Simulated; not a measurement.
# N₂: geometry relaxation

N₂, computed with RKS PBE0-D4/def2-TZVP.

Figures and captions count atoms from 1; the log counts them from 0 in places.

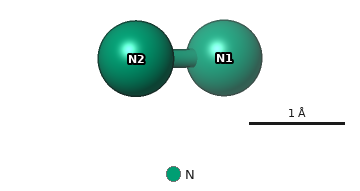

Figure 1. The structure as given in the input (ball-and-stick view, seen at a tilt; atoms are numbered from 1 in the order of the input).

**Input**
```yaml
crystal:
  periodic: [false, false, false]
  atoms:
    - {symbol: N, position_ang: [-0.304644, -0.715279, -3.124269]}
    - {symbol: N, position_ang: [-0.226423, -0.009197, -2.298558]}
basis:
  gaussian: {orbitals: def2-TZVP}
hamiltonian: {xc: pbe0, dispersion: d4}
relax: {f_tol: 0.005, max_steps: 200}
```

Machine: 4 threads of Intel Xeon, 31 GiB of memory available, shared host.

Launch command:
```bash
dft run in.yaml --threads 4 --pin off --events-out ev --progress --plain --max-ram 9574MiB
```

**What the program printed**
```
Functional definition: PBE0
  name "PBE0"
  cite "Adamo & Barone, J. Chem. Phys. 110, 6158 (1999) doi:10.1063/1.478522"
  cite "Perdew, Burke & Ernzerhof, Phys. Rev. Lett. 77, 3865 (1996) doi:10.1103/PhysRevLett.77.3865"
  parent pbe
  parameter a = 0.25
  parameter kappa = 0.804
  parameter beta = 0.06672455060314922
  exchange = (1 - a)*pbe_x(kappa = kappa, mu = beta*pi^2/3) + a*exact_x
  correlation = pbe_c(beta = beta)
310 factors; their error is unknown
mean field evaluation 1: about -2977.2096 eV, gradient 2.3e1 eV
mean field evaluation 2: about -2977.7434 eV, gradient 1.5e1 eV
mean field evaluation 4: about -2978.1695 eV, gradient 6.8e-2 eV
mean field evaluation 8: about -2978.1854 eV, gradient 3.4e-3 eV
mean field -2978.18540259 eV, -109.4462948588 hartree, gradient 4.0e-6 eV, S^2 0.000000; 0 other end points of the search recorded, 0 dependent functions left out
the calculation of the forces begins
reference -2978.18541832 eV, -109.4462954365 hartree; 7, 7 occupied and 55, 55 virtual orbitals, 310 factors
relax step   1: F+E_penalty+E_count = -2978.19339185 eV  Δ(F+E_penalty+E_count) = +0.000e0 eV  max|allowed force component| = 2.747e-2 eV/Å  Δτ_max = 0.0000 Å  (22 SCF iters, accepted)
these checks for a lower state are left out or cut short: starts, cluster_reference, orbital_swaps, neighbouring_geometries, increment
310 factors; their error is unknown
mean field evaluation 16: about -2978.1853 eV, gradient 2.5e-1 eV
mean field -2978.18540659 eV, -109.4462950054 hartree, gradient 4.7e-6 eV, S^2 0.000000; 0 other end points of the search recorded, 0 dependent functions left out
the calculation of the forces begins
reference -2978.18542231 eV, -109.4462955832 hartree; 7, 7 occupied and 55, 55 virtual orbitals, 310 factors
relax step   2: F+E_penalty+E_count = -2978.19339584 eV  Δ(F+E_penalty+E_count) = -3.985e-6 eV  max|allowed force component| = 5.108e-3 eV/Å  Δτ_max = 0.0001 Å  (28 SCF iters, accepted)
these checks for a lower state are left out or cut short: starts, cluster_reference, orbital_swaps, neighbouring_geometries, increment
310 factors; their error is unknown
mean field -2978.18540673 eV, -109.4462950107 hartree, gradient 4.7e-6 eV, S^2 0.000000; 0 other end points of the search recorded, 0 dependent functions left out
the calculation of the forces begins
reference -2978.18542245 eV, -109.4462955884 hartree; 7, 7 occupied and 55, 55 virtual orbitals, 310 factors
relax step   3: F+E_penalty+E_count = -2978.19339598 eV  Δ(F+E_penalty+E_count) = -1.429e-7 eV  max|allowed force component| = 2.720e-6 eV/Å  Δτ_max = 0.0000 Å  (28 SCF iters, accepted)
310 factors; their error is unknown
mean field evaluation 32: about -2978.1853 eV, gradient 2.5e-1 eV
```

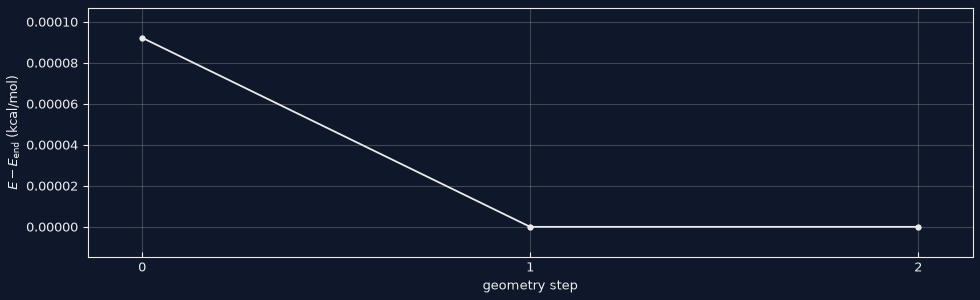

Figure 2. Progress of the relaxation, step by step (the first geometry is step 0 here and step 1 in the log). No atom moves by more than 0.005 Å after the best rigid fit. Over 2 geometry steps the energy falls by next to nothing (0.0 kcal/mol). Largest force component: 0.027 eV/Å at the start, under 0.0001 eV/Å at the end.

```
mean field -2978.18540673 eV, -109.4462950107 hartree, gradient 4.7e-6 eV, S^2 0.000000; 1 other end points of the search recorded, 0 dependent functions left out
the calculation of the forces begins
reference -2978.18542245 eV, -109.4462955884 hartree; 7, 7 occupied and 55, 55 virtual orbitals, 310 factors
Total energy: -2978.19341170 eV, -109.4465891880 hartree
Atom 0 at    -0.304652    -0.715353    -3.124355 Å, force     0.000000     0.000002     0.000003 eV/Å
Atom 1 at    -0.226415    -0.009123    -2.298472 Å, force    -0.000000    -0.000002    -0.000003 eV/Å
Dipole moment:     0.000000    -0.000000    -0.000000 e Å
```

**Trajectory as extended XYZ (Å, eV, eV/Å), 3 frames, from step=1 to step=3**
```
2
Properties=species:S:1:pos:R:3:forces:R:3 step=1 energy=-2978.19339
N    -0.3046   -0.7153   -3.1243   -0.0026  -0.0235  -0.0275
N    -0.2264   -0.0092   -2.2986    0.0026   0.0235   0.0275
2
Properties=species:S:1:pos:R:3:forces:R:3 step=2 energy=-2978.19340
N    -0.3047   -0.7154   -3.1244    0.0005   0.0044   0.0051
N    -0.2264   -0.0091   -2.2985   -0.0005  -0.0044  -0.0051
2
Properties=species:S:1:pos:R:3:forces:R:3 step=3 energy=-2978.19340
N    -0.3047   -0.7154   -3.1244    0.0000   0.0000   0.0000
N    -0.2264   -0.0091   -2.2985    0.0000   0.0000   0.0000
```

**Results in brief**

| quantity | value |
| --- | --- |
| outcome | converged |
| total energy | −2978.1934 eV |
| mean-field energy | −2978.1854 eV |
| dispersion energy | −0.0080 eV |
| SCF solution under orbital rotations | stable |
| largest force (length of the vector) at the end | under 0.001 eV/Å |
| dipole moment | 0.00 D |
| peak memory | 0.44 GiB |

The PBE0-D4/def2-TZVP relaxation behind this (2 atoms in its input) took 0.5 s (wall time) on 4 threads of Intel Xeon Platinum 8559C. The machine was shared with other jobs. The program was a development build.
